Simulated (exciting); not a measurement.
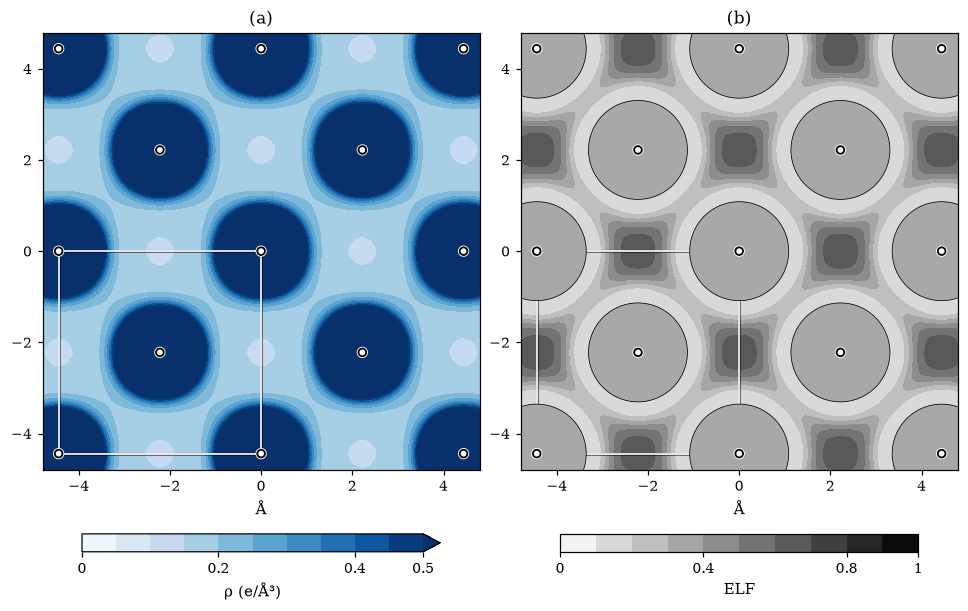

*Hf. (a) electron density; (b) electron localisation function on the (010) plane of the conventional cell. Circles mark the nuclei in the plane (Hf). Grey discs cover the atomic cores in the ELF map.*

Space group Fm-3m.

Theory: Kohn-Sham DFT of a periodic cell, PBEsol, all-electron LAPW+lo, shipped species files in exciting sodium.

The calculation treats all electrons.

```
CELL_PARAMETERS angstrom
4.44000 0.00000 0.00000
0.00000 4.44000 0.00000
0.00000 0.00000 4.44000
ATOMIC_POSITIONS crystal
Hf 0.00000 0.00000 0.00000
Hf 0.50000 0.50000 0.00000
Hf 0.50000 0.00000 0.50000
Hf 0.00000 0.50000 0.50000
```

Read the bonding off the picture.

Answer. The section cuts through Hf sites. Hf–Hf (3.14 Å): ρ at the midpoint is about 0.2 e/Å³; the ELF is about 0.25 at the midpoint; no shared electron pair shows on this line. Between the atoms the lowest density in this plane is 0.15 e/Å³.

Run time: the PBEsol single point behind this took 42 s (wall time) on one thread of Arm Neoverse V2. Command: `OMP_NUM_THREADS=1 exciting_smp`. The host was shared with other jobs, which can slow a run.
